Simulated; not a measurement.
# Geometry relaxation of Ta$_{12}$H$_{3}$CF (part 1 of 3)

Ta$_{12}$H$_{3}$CF (slab, 17 atoms in the cell), computed with DFT PBE+D3(BJ), scalar-relativistic, plane waves, PAW, no spin polarisation.

The structure derives from an entry of the Crystallography Open Database. The input holds or restrains some coordinates. Forces given for the steps count only the free coordinates. It belongs to a series of runs on one base structure; here: 1 CH3F a cell, flat, over a bridge Ta-Ta site. Figures and captions count atoms from 1; the log counts them from 0 in places.

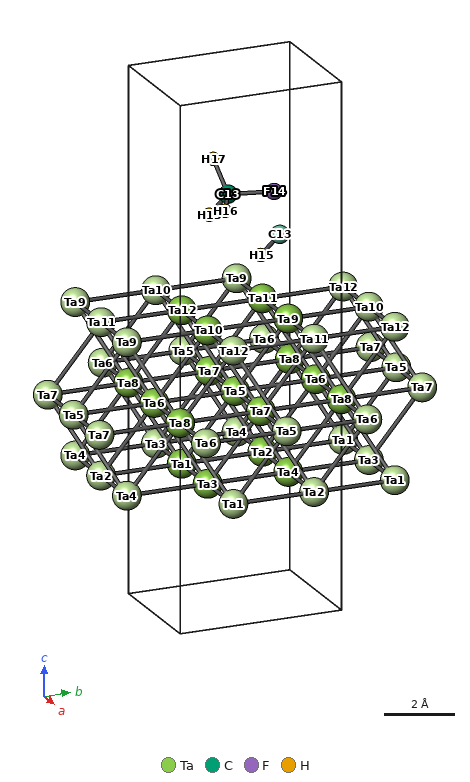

Fig. 1: The starting structure (ball-and-stick view of the cell of the calculation, with the vacuum cut short, seen slightly off an axis; neighbours outside the cell are drawn fainter; atoms are numbered from 1 in the order of the input). An atom can appear more than once, as a periodic image.

Input:
```yaml
crystal:
  lattice:
    - [5.6896945747, 0.0, 0.0]
    - [-1.8965648582, 5.3642954889, 0.0]
    - [0.0, 0.0, 24.3986161668]
  atoms:
    - { symbol: Ta, position: [0.25, 0.25, 0.3278874484] }
    - { symbol: Ta, position: [0.25, 0.75, 0.3278874484] }
    - { symbol: Ta, position: [0.75, 0.25, 0.3278874484] }
    - { symbol: Ta, position: [0.75, 0.75, 0.3278874484] }
    - { symbol: Ta, position: [0.5, 0.5, 0.421200665] }
    - { symbol: Ta, position: [0.5, 0.0, 0.421200665] }
    - { symbol: Ta, position: [0.0, 0.5, 0.421200665] }
    - { symbol: Ta, position: [0.0, 0.0, 0.421200665] }
    - { symbol: Ta, position: [0.75, 0.75, 0.5143318875] }
    - { symbol: Ta, position: [0.75, 0.25, 0.5143318875] }
    - { symbol: Ta, position: [0.25, 0.75, 0.5143318875] }
    - { symbol: Ta, position: [0.25, 0.25, 0.5143318875] }
    - { symbol: C, position: [1.1521211772, 0.568713196, 0.6415727104] }
    - { symbol: F, position: [1.2383575852, 0.8262594955, 0.6415727104] }
    - { symbol: H, position: [1.0, 0.5, 0.6110586848] }
    - { symbol: H, position: [1.3068194429, 0.499482888, 0.6307565232] }
    - { symbol: H, position: [1.0803081372, 0.499869888, 0.6829070219] }
basis:
  ecutwfc: 420
kpoints:
  mp_grid: { grid: [4, 4, 1] }
hamiltonian:
  xc: pbe
  dispersion: d3bj
scf:
  occupations: { method: gaussian, width: 0.1 }
output:
  forces: true
  eigenvalues: true
  write_density: true
  write_potential: true
  elf: true
  volumetric_format: npy
relax:
  adjacent_minimum: "off"
  f_tol: 0.04
  max_steps: 100
  constraints: [{ sites: [0, 1, 2, 3] }]
efield:
  axis: 3
  dipole_correction: true
  ramp_width: 0.04
```

Command:
```bash
dft run input.yaml --threads 4 --pin off --max-ram 10240MiB --backend cpu --events-out ev --progress --plain --runs-dir out
```

The program's output:
```
Engine: dft, x86_64-unknown-linux-gnu
Pseudopotentials: kind: paw
Pseudopotential: Ta, paw, valence charge 13, recommended cutoff 420 eV (normal), Ta.paw
Pseudopotential: C, paw, valence charge 4, recommended cutoff 420 eV (normal), C.paw
Pseudopotential: F, paw, valence charge 7, recommended cutoff 420 eV (normal), F.paw
Pseudopotential: H, paw, valence charge 1, recommended cutoff 420 eV (normal), H.paw
Functional definition: PBE
  parameter kappa = 0.804
  parameter beta = 0.06672455060314922
  exchange = pbe_x(kappa = kappa, mu = beta*pi^2/3)
  correlation = pbe_c(beta = beta)
Crystal: 17 atoms, lattice volume = 744.675 Å³
Basis set: ecut = 420 eV, 14541 PW (Γ), exchange–correlation on 80×80×360 points (8 copies of the dense FFT grid, shifted against one another)
Bands: 102, of which v1, the nominal top of the filled ones, is band 85 counted from 1 (84 counted from 0)
Symmetry: 1 space group operations
Space group: P1 (ITA 1), of the structure as read, at distance tolerance 9.1e-5 Å
k-points: 10 of 16 (time reversal used)
Non-local potential: Ta, projectors of the file, l = 0: 3, l = 1: 2, l = 2: 2, l = 3: 1
Non-local potential: C, projectors of the file, l = 0: 2, l = 1: 2, l = 2: 1
Non-local potential: F, projectors of the file, l = 0: 2, l = 1: 2, l = 2: 1
Non-local potential: H, projectors of the file, l = 0: 2, l = 1: 1
PAW form: soft (Blöchl's): semilocal exchange-correlation on the pseudo side does not see the compensation charge
PAW one-centre angular grid: Ta, 590 points (default); XC on 64 Gauss nodes
PAW one-centre angular grid: C, 110 points (default); XC on 64 Gauss nodes
PAW one-centre angular grid: F, 110 points (default); XC on 64 Gauss nodes
PAW one-centre angular grid: H, 110 points (default); XC on 64 Gauss nodes
Initial density: superposition of atomic densities (neutral atoms: chi_scale 0, normalization atom), corrected by the library's trained network
Initial wavefunctions: pseudopotential atomic-orbital guess
Functional: x = pbe(κ = 0.804, μ = 0.2195149727645171), c = pbe(β = 0.06672455060314922)
SCF iter   1: F=—  HF=-120290.152189 eV  |F-HF|=—  |Δ(HF+E_count)|=         —  Δρ=4.26e-3  dr2=7.03e-1  ethr=1.77e-3  p=0.124 e·Å  D=3.01e-2 V/Å  ΔV_dip=-0.74 eV  dr2_dipole=1.86e-1  V_vac-E_F(+/−)=4.09/4.82 eV  ⟨swp⟩=10.3  Hψ=4762  notcnv=0
efield: sawtooth ramp at fractional position 0.9854 (placed from the atoms, in the widest stretch of the axis that holds none; the zero of the levels goes with the place), width 0.0400; the density the first Hamiltonian is built on has a dipole p = 0.124 e·Å; the dipole correction subtracts the counter field D = 3.01e-2 V/Å, which shifts the + side's vacuum level by -0.74 eV against the − side's; the planar-averaged density in the ramp window peaks in size at 3.6e-5 e/Å³
preconditioner: auto → LDOS  [metal: Δε(μ)=0.032 eV  Ē_g=4.612 eV  σ=0.100 eV  W_gap=0.18  n_scr=108 (ndim 8)  ℏωp=11.5 eV  f_vac=0.583  D(μ)=15.99/eV (n_scr^D=94)  β→1.0]
SCF iter   2: F=—  HF=-120290.128070 eV  |F-HF|=—  |Δ(HF+E_count)|=   2.41e-2  Δρ=3.61e-3  dr2=9.11e-2  ethr=4.14e-4  p=0.139 e·Å  D=3.38e-2 V/Å  ΔV_dip=-0.83 eV  dr2_dipole=7.67e-3  V_vac-E_F(+/−)=3.90/4.72 eV  ⟨swp⟩=2.0  Hψ=1643  notcnv=0  defer=36
SCF iter   3: F=—  HF=-120290.120125 eV  |F-HF|=—  |Δ(HF+E_count)|=   7.94e-3  Δρ=2.42e-3  dr2=2.86e-2  ethr=5.36e-5  p=0.133 e·Å  D=3.22e-2 V/Å  ΔV_dip=-0.79 eV  dr2_dipole=4.58e-4  V_vac-E_F(+/−)=3.97/4.76 eV  ⟨swp⟩=3.0  Hψ=1410  notcnv=0  defer=36
SCF iter   4: F=—  HF=-120290.112975 eV  |F-HF|=—  |Δ(HF+E_count)|=   7.15e-3  Δρ=3.30e-4  dr2=1.07e-3  ethr=1.68e-5  p=0.135 e·Å  D=3.27e-2 V/Å  ΔV_dip=-0.80 eV  dr2_dipole=4.60e-5  V_vac-E_F(+/−)=3.96/4.76 eV  ⟨swp⟩=3.0  Hψ=1479  notcnv=0  defer=23
SCF iter   5: F=—  HF=-120290.113139 eV  |F-HF|=—  |Δ(HF+E_count)|=   1.64e-4  Δρ=1.34e-4  dr2=1.21e-4  ethr=6.28e-7  p=0.136 e·Å  D=3.31e-2 V/Å  ΔV_dip=-0.81 eV  dr2_dipole=1.15e-6  V_vac-E_F(+/−)=3.96/4.76 eV  ⟨swp⟩=2.0  Hψ=1347  notcnv=0  defer=23
SCF iter   6: F=-120290.113181 eV  HF=-120290.113179 eV  |F-HF|=1.76e-6  |Δ(HF+E_count)|=   3.96e-5  Δρ=3.15e-5  dr2=8.71e-6  ethr=2.35e-8  p=0.136 e·Å  D=3.31e-2 V/Å  ΔV_dip=-0.81 eV  dr2_dipole=1.91e-6  V_vac-E_F(+/−)=3.96/4.77 eV  ⟨swp⟩=23.1  Hψ=11123  notcnv=0
SCF 1 converged in 6 iterations: F = -120290.113181 eV  dr2 = 8.71e-6
  greatest PAW one-centre occupation: 1.000 electrons in one spin orbital (limit 2), on the Ta atom at site 9 (counted from 0), in its partial waves of l = 0
relax step   1: F+E_penalty+E_count = -120290.11318053 eV  Δ(F+E_penalty+E_count) = +0.000e0 eV  max|allowed force component| = 9.263e-1 eV/Å  Δτ_max = 0.0000 Å  (6 SCF iters, dr2 threshold 4.00e-5 eV, accepted)
Initial density: handed on by an earlier stage of this run
Initial wavefunctions: those handed on with the density
iter 1 solved again at ethr=1.32e-3 eV; its pass at ethr=3.10e-3 eV (dr2=2.24e0 eV) is discarded
SCF iter   1: F=—  HF=-120290.310179 eV  |F-HF|=—  |Δ(HF+E_count)|=         —  Δρ=1.19e-2  dr2=2.25e0  ethr=1.32e-3  p=0.136 e·Å  D=3.31e-2 V/Å  ΔV_dip=-0.81 eV  dr2_dipole=3.42e-1  V_vac-E_F(+/−)=3.97/4.78 eV  ⟨swp⟩=1.2  Hψ=3721  notcnv=0  defer=34
efield: sawtooth ramp at fractional position 0.9854 (handed on by an earlier solve), width 0.0400; the density the first Hamiltonian is built on has a dipole p = 0.136 e·Å; the dipole correction subtracts the counter field D = 3.31e-2 V/Å, which shifts the + side's vacuum level by -0.81 eV against the − side's; the planar-averaged density in the ramp window peaks in size at 2.9e-6 e/Å³
preconditioner: auto → LDOS  [metal: Δε(μ)=0.044 eV  Ē_g=4.633 eV  σ=0.100 eV  W_gap=0.24  n_scr=108 (ndim 8)  ℏωp=11.5 eV  f_vac=0.582  D(μ)=15.92/eV (n_scr^D=94)  β→1.0]
SCF iter   2: F=—  HF=-120290.227774 eV  |F-HF|=—  |Δ(HF+E_count)|=   8.24e-2  Δρ=3.23e-3  dr2=1.95e-1  ethr=1.32e-3  p=0.096 e·Å  D=2.33e-2 V/Å  ΔV_dip=-0.57 eV  dr2_dipole=3.91e-4  V_vac-E_F(+/−)=4.21/4.78 eV  ⟨swp⟩=2.6  Hψ=1445  notcnv=0  defer=34
SCF iter   3: F=—  HF=-120290.198437 eV  |F-HF|=—  |Δ(HF+E_count)|=   2.93e-2  Δρ=1.84e-3  dr2=6.00e-2  ethr=1.15e-4  p=0.130 e·Å  D=3.16e-2 V/Å  ΔV_dip=-0.77 eV  dr2_dipole=2.54e-3  V_vac-E_F(+/−)=4.02/4.79 eV  ⟨swp⟩=2.2  Hψ=1785  notcnv=0  defer=45
SCF iter   4: F=—  HF=-120290.190203 eV  |F-HF|=—  |Δ(HF+E_count)|=   8.23e-3  Δρ=5.76e-4  dr2=7.76e-3  ethr=3.53e-5  p=0.124 e·Å  D=3.02e-2 V/Å  ΔV_dip=-0.74 eV  dr2_dipole=5.30e-4  V_vac-E_F(+/−)=4.05/4.79 eV  ⟨swp⟩=2.2  Hψ=1396  notcnv=0  defer=45
SCF iter   5: F=—  HF=-120290.189534 eV  |F-HF|=—  |Δ(HF+E_count)|=   6.69e-4  Δρ=2.55e-4  dr2=7.48e-4  ethr=4.56e-6  p=0.118 e·Å  D=2.87e-2 V/Å  ΔV_dip=-0.70 eV  dr2_dipole=3.32e-5  V_vac-E_F(+/−)=4.09/4.79 eV  ⟨swp⟩=2.7  Hψ=1395  notcnv=0  defer=45
SCF iter   6: F=—  HF=-120290.189504 eV  |F-HF|=—  |Δ(HF+E_count)|=   2.95e-5  Δρ=7.34e-5  dr2=5.99e-5  ethr=4.40e-7  p=0.116 e·Å  D=2.81e-2 V/Å  ΔV_dip=-0.69 eV  dr2_dipole=1.48e-6  V_vac-E_F(+/−)=4.10/4.79 eV  ⟨swp⟩=2.4  Hψ=1344  notcnv=0  defer=44
SCF iter   7: F=-120290.189512 eV  HF=-120290.189511 eV  |F-HF|=1.24e-6  |Δ(HF+E_count)|=   6.52e-6  Δρ=1.72e-5  dr2=3.62e-6  ethr=3.15e-8  p=0.115 e·Å  D=2.79e-2 V/Å  ΔV_dip=-0.68 eV  dr2_dipole=5.70e-9  V_vac-E_F(+/−)=4.11/4.79 eV  ⟨swp⟩=25.5  Hψ=11815  notcnv=0
SCF 2 converged in 7 iterations: F = -120290.189512 eV  dr2 = 3.62e-6
relax step   2: F+E_penalty+E_count = -120290.18951213 eV  Δ(F+E_penalty+E_count) = -7.633e-2 eV  max|allowed force component| = 5.392e-1 eV/Å  Δτ_max = 0.1950 Å  (7 SCF iters, dr2 threshold 5.36e-5 eV, accepted)
[... from here on the SCF iterations and repeated set-up lines of each step are left out, up to the last step ...]
SCF 3 converged in 7 iterations: F = -120290.279483 eV  dr2 = 1.26e-6
relax step   3: F+E_penalty+E_count = -120290.27948336 eV  Δ(F+E_penalty+E_count) = -8.997e-2 eV  max|allowed force component| = 5.151e-1 eV/Å  Δτ_max = 0.1952 Å  (7 SCF iters, dr2 threshold 1.82e-5 eV, accepted)
SCF 4 converged in 6 iterations: F = -120290.327561 eV  dr2 = 1.11e-5
relax step   4: F+E_penalty+E_count = -120290.32756080 eV  Δ(F+E_penalty+E_count) = -4.808e-2 eV  max|allowed force component| = 2.834e-1 eV/Å  Δτ_max = 0.2000 Å  (6 SCF iters, dr2 threshold 8.99e-5 eV, accepted)
SCF 5 converged in 6 iterations: F = -120290.360433 eV  dr2 = 9.05e-6
relax step   5: F+E_penalty+E_count = -120290.36043264 eV  Δ(F+E_penalty+E_count) = -3.287e-2 eV  max|allowed force component| = 5.705e-1 eV/Å  Δτ_max = 0.1999 Å  (6 SCF iters, dr2 threshold 2.43e-5 eV, accepted)
SCF 6 converged in 6 iterations: F = -120290.381052 eV  dr2 = 4.04e-6
relax step   6: F+E_penalty+E_count = -120290.38105179 eV  Δ(F+E_penalty+E_count) = -2.062e-2 eV  max|allowed force component| = 5.911e-1 eV/Å  Δτ_max = 0.1909 Å  (6 SCF iters, dr2 threshold 9.85e-5 eV, accepted)
SCF 7 converged in 5 iterations: F = -120290.401485 eV  dr2 = 5.08e-5
relax step   7: F+E_penalty+E_count = -120290.40148542 eV  Δ(F+E_penalty+E_count) = -2.043e-2 eV  max|allowed force component| = 9.705e-2 eV/Å  Δτ_max = 0.0966 Å  (5 SCF iters, dr2 threshold 1.00e-4 eV, accepted)
SCF 8 converged in 8 iterations: F = -120290.407348 eV  dr2 = 3.01e-8
relax step   8: F+E_penalty+E_count = -120290.40734761 eV  Δ(F+E_penalty+E_count) = -5.862e-3 eV  max|allowed force component| = 1.814e-1 eV/Å  Δτ_max = 0.1880 Å  (8 SCF iters, accepted)
SCF 9 converged in 6 iterations: F = -120290.410097 eV  dr2 = 1.25e-6
relax step   9: F+E_penalty+E_count = -120290.41009665 eV  Δ(F+E_penalty+E_count) = -2.749e-3 eV  max|allowed force component| = 8.382e-2 eV/Å  Δτ_max = 0.0567 Å  (6 SCF iters, dr2 threshold 2.06e-6 eV, accepted)
SCF 10 converged in 6 iterations: F = -120290.411173 eV  dr2 = 8.80e-8
relax step  10: F+E_penalty+E_count = -120290.41117302 eV  Δ(F+E_penalty+E_count) = -1.076e-3 eV  max|allowed force component| = 4.297e-2 eV/Å  Δτ_max = 0.0482 Å  (6 SCF iters, accepted)
SCF 11 converged in 6 iterations: F = -120290.411329 eV  dr2 = 3.76e-8
relax step  11: F+E_penalty+E_count = -120290.41132884 eV  Δ(F+E_penalty+E_count) = -1.558e-4 eV  max|allowed force component| = 4.371e-2 eV/Å  Δτ_max = 0.0343 Å  (6 SCF iters, accepted)
SCF 12 converged in 7 iterations: F = -120290.412342 eV  dr2 = 2.45e-8
relax step  12: F+E_penalty+E_count = -120290.41234247 eV  Δ(F+E_penalty+E_count) = -1.014e-3 eV  max|allowed force component| = 2.764e-2 eV/Å  Δτ_max = 0.0508 Å  (7 SCF iters, accepted)
SCF 13 converged in 8 iterations: F = -120290.408623 eV  dr2 = 8.90e-9
relax step  13: F+E_penalty+E_count = -120290.40862325 eV  Δ(F+E_penalty+E_count) = +3.719e-3 eV  max|allowed force component| = 2.793e-1 eV/Å  Δτ_max = 0.1364 Å  (8 SCF iters, rejected (line search))
SCF 14 converged in 7 iterations: F = -120290.413012 eV  dr2 = 6.10e-8
relax step  14: F+E_penalty+E_count = -120290.41301173 eV  Δ(F+E_penalty+E_count) = -6.693e-4 eV  max|allowed force component| = 3.049e-2 eV/Å  Δτ_max = 0.0662 Å  (7 SCF iters, accepted)
SCF 15 converged in 7 iterations: F = -120290.413048 eV  dr2 = 3.85e-8
relax step  15: F+E_penalty+E_count = -120290.41304832 eV  Δ(F+E_penalty+E_count) = -3.658e-5 eV  max|allowed force component| = 7.748e-2 eV/Å  Δτ_max = 0.0722 Å  (7 SCF iters, accepted)
SCF 16 converged in 4 iterations: F = -120290.413339 eV  dr2 = 2.72e-6
relax step  16: F+E_penalty+E_count = -120290.41333946 eV  Δ(F+E_penalty+E_count) = -2.911e-4 eV  max|allowed force component| = 4.161e-2 eV/Å  Δτ_max = 0.0095 Å  (4 SCF iters, dr2 threshold 6.00e-6 eV, accepted)
SCF iter   1: F=—  HF=-120290.413403 eV  |F-HF|=—  |Δ(HF+E_count)|=         —  Δρ=2.27e-4  dr2=1.14e-4  ethr=8.73e-7  p=0.305 e·Å  D=7.40e-2 V/Å  ΔV_dip=-1.81 eV  dr2_dipole=2.04e-6  V_vac-E_F(+/−)=2.95/4.76 eV  ⟨swp⟩=2.0  Hψ=1516  notcnv=0
efield: sawtooth ramp at fractional position 0.9854 (handed on by an earlier solve), width 0.0400; the density the first Hamiltonian is built on has a dipole p = 0.305 e·Å; the dipole correction subtracts the counter field D = 7.40e-2 V/Å, which shifts the + side's vacuum level by -1.81 eV against the − side's; the planar-averaged density in the ramp window peaks in size at 2.9e-6 e/Å³
preconditioner: auto → LDOS  [metal: Δε(μ)=0.022 eV  Ē_g=4.698 eV  σ=0.100 eV  W_gap=0.12  n_scr=108 (ndim 8)  ℏωp=11.5 eV  f_vac=0.580  D(μ)=16.73/eV (n_scr^D=98)  β→1.0]
SCF iter   2: F=—  HF=-120290.413396 eV  |F-HF|=—  |Δ(HF+E_count)|=   6.67e-6  Δρ=8.20e-5  dr2=3.49e-5  ethr=6.69e-8  p=0.303 e·Å  D=7.37e-2 V/Å  ΔV_dip=-1.80 eV  dr2_dipole=6.63e-7  V_vac-E_F(+/−)=2.96/4.76 eV  ⟨swp⟩=3.0  Hψ=1601  notcnv=0
SCF iter   3: F=—  HF=-120290.413366 eV  |F-HF|=—  |Δ(HF+E_count)|=   3.01e-5  Δρ=3.55e-5  dr2=6.77e-6  ethr=2.05e-8  p=0.304 e·Å  D=7.38e-2 V/Å  ΔV_dip=-1.80 eV  dr2_dipole=4.15e-8  V_vac-E_F(+/−)=2.96/4.76 eV  ⟨swp⟩=3.0  Hψ=1383  notcnv=0
SCF iter   4: F=—  HF=-120290.413364 eV  |F-HF|=—  |Δ(HF+E_count)|=   1.67e-6  Δρ=4.42e-6  dr2=2.22e-7  ethr=3.98e-9  p=0.304 e·Å  D=7.38e-2 V/Å  ΔV_dip=-1.80 eV  dr2_dipole=1.23e-8  V_vac-E_F(+/−)=2.96/4.76 eV  ⟨swp⟩=2.0  Hψ=1279  notcnv=0
SCF iter   5: F=-120290.413365 eV  HF=-120290.413365 eV  |F-HF|=3.54e-9  |Δ(HF+E_count)|=   9.77e-8  Δρ=1.86e-6  dr2=3.59e-8  ethr=5.88e-11  p=0.304 e·Å  D=7.38e-2 V/Å  ΔV_dip=-1.80 eV  dr2_dipole=3.11e-9  V_vac-E_F(+/−)=2.96/4.76 eV  ⟨swp⟩=19.0  Hψ=8390  notcnv=0
SCF 17 converged in 5 iterations: F = -120290.413365 eV  dr2 = 3.59e-8
relax step  17: F+E_penalty+E_count = -120290.41336452 eV  Δ(F+E_penalty+E_count) = -2.506e-5 eV  max|allowed force component| = 3.985e-2 eV/Å  Δτ_max = 0.0028 Å  (5 SCF iters, accepted)
```

Time and hardware: the PBE+D3(BJ) relaxation behind this (17 atoms in its input) took 3.2 min (wall time) on 4 threads of Intel Xeon 6975P-C (Granite Rapids), with a peak memory of 2 GiB. The host was shared with other jobs. The program was a development build.
